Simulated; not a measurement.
## C3H10B2: single-point calculation

System: C3H10B2.
Method: RKS PBE/def2-TZVPD.

Some settings of this run were made unusual or wrong on purpose. The geometry comes from this level: PBE0-D4/def2-TZVP. Figures and captions count atoms from 1; the log counts them from 0 in places.

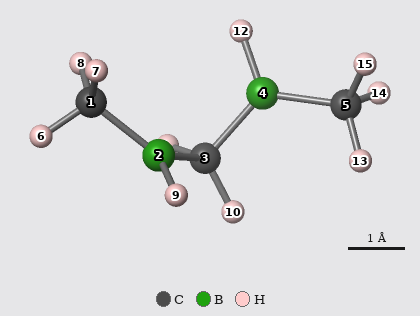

Figure 1. The input geometry (ball-and-stick view, seen at a tilt; atoms are numbered from 1 in the order of the input). Bond lengths as drawn: B–C 1.56 Å, B–H 1.20 Å and C–H 1.09 to 1.10 Å.

**Input**
```yaml
crystal:
  periodic: [false, false, false]
  atoms:
    - {symbol: C, position_ang: [-1.328154, -0.951327, 1.705075]}
    - {symbol: B, position_ang: [-0.073449, -0.113611, 1.316694]}
    - {symbol: C, position_ang: [0.883253, -0.503566, 0.145603]}
    - {symbol: B, position_ang: [0.211838, 0.039783, -1.155492]}
    - {symbol: C, position_ang: [0.667441, 1.340950, -1.879531]}
    - {symbol: H, position_ang: [-1.181486, -1.336679, 2.723553]}
    - {symbol: H, position_ang: [-2.218457, -0.316236, 1.777254]}
    - {symbol: H, position_ang: [-1.544853, -1.796979, 1.049360]}
    - {symbol: H, position_ang: [0.153797, 0.891156, 1.938156]}
    - {symbol: H, position_ang: [1.882754, -0.083904, 0.281323]}
    - {symbol: H, position_ang: [0.899317, -1.598697, 0.078987]}
    - {symbol: H, position_ang: [-0.712769, -0.576370, -1.617419]}
    - {symbol: H, position_ang: [1.397356, 1.943765, -1.335599]}
    - {symbol: H, position_ang: [1.125130, 1.043028, -2.834046]}
    - {symbol: H, position_ang: [-0.183617, 1.968187, -2.164718]}
basis:
  gaussian: {orbitals: def2-TZVPD, final_grid: {core_spheres: 1, valence_spheres: 1, degree: 5}}
hamiltonian: {xc: {name: PBE}}
accuracy: high
output: {forces: true}
```

Run on 4 threads of Intel Xeon, 15 GiB of memory available, shared host.

Launch command:
```bash
dft run in.yaml --threads 4 --pin off --events-out ev --progress --plain --max-ram 10444MiB
```

**What the program printed**
```
Functional definition: PBE
  name "PBE"
  cite "Perdew, Burke & Ernzerhof, Phys. Rev. Lett. 77, 3865 (1996) doi:10.1103/PhysRevLett.77.3865"
  parent pbe
  parameter kappa = 0.804
  parameter beta = 0.06672455060314922
  exchange = pbe_x(kappa = kappa, mu = beta*pi^2/3)
  correlation = pbe_c(beta = beta)
4599 factors; integrals over basis functions are off by at most 3.9e-9 eV
mean field evaluation 1: about -4599.3619 eV, gradient 9.7e1 eV
mean field evaluation 2: about -4566.6437 eV, gradient 1.4e2 eV
mean field evaluation 4: about -4620.7737 eV, gradient 1.1e1 eV
mean field evaluation 8: about -4579.0115 eV, gradient 1.7e2 eV
mean field evaluation 16: about -4595.0281 eV, gradient 2.7e-1 eV
mean field evaluation 32: about -4595.0285 eV, gradient 8.5e-6 eV
mean field -4595.02853272 eV, -168.8641839552 hartree, gradient 8.1e-8 eV, S^2 0.000000; 0 other end points of the search recorded, 0 dependent functions left out
the calculation of the forces begins
reference -4595.02853354 eV, -168.8641839852 hartree; 19, 19 occupied and 256, 256 virtual orbitals, 4599 factors
Total energy: -4595.02853354 eV, -168.8641839852 hartree
Atom 0 at    -1.328154    -0.951327     1.705075 Å, force     6.821792     5.522034     1.745518 eV/Å
Atom 1 at    -0.073449    -0.113611     1.316694 Å, force    -4.860863    -8.550017    -5.129391 eV/Å
Atom 2 at     0.883253    -0.503566     0.145603 Å, force   -16.727797     8.199365    -3.810490 eV/Å
Atom 3 at     0.211838     0.039783    -1.155492 Å, force     6.688734     5.053665     5.295046 eV/Å
Atom 4 at     0.667441     1.340950    -1.879531 Å, force    -1.230471    -7.407927     3.164772 eV/Å
Atom 5 at    -1.181486    -1.336679     2.723553 Å, force    -0.812204     2.642434    -5.210522 eV/Å
Atom 6 at    -2.218457    -0.316236     1.777254 Å, force     3.138258    -2.898649    -0.280811 eV/Å
Atom 7 at    -1.544853    -1.796979     1.049360 Å, force     0.667992     3.372699     1.633070 eV/Å
Atom 8 at     0.153797     0.891156     1.938156 Å, force     0.677682    -0.866249     0.414092 eV/Å
Atom 9 at     1.882754    -0.083904     0.281323 Å, force    -3.673311    -2.470519    -0.866314 eV/Å
Atom 10 at     0.899317    -1.598697     0.078987 Å, force     8.887165    -0.140241    -1.200554 eV/Å
Atom 11 at    -0.712769    -0.576370    -1.617419 Å, force     1.014258     1.393492     0.967128 eV/Å
Atom 12 at     1.397356     1.943765    -1.335599 Å, force    -3.297926    -3.098126    -2.691193 eV/Å
Atom 13 at     1.125130     1.043028    -2.834046 Å, force    -1.727931     1.501295     4.966333 eV/Å
Atom 14 at    -0.183617     1.968187    -2.164718 Å, force     4.434621    -2.253256     1.003315 eV/Å
Dipole moment:     0.029000     0.128188     0.017096 e Å
```

**What the run reported**

- outcome: converged
- total energy: −4595.0285 eV
- SCF solution under orbital rotations: stable
- largest force (length of the vector): 19.015 eV/Å
- dipole moment: 0.64 D
- wall time: 12 s (CPU time 44 s)
- peak memory: 2.2 GiB

**Diagnosis**

This input holds a deliberate fault: grid. The run converged all the same; its numbers are those of the faulty input and shouldn't be used.
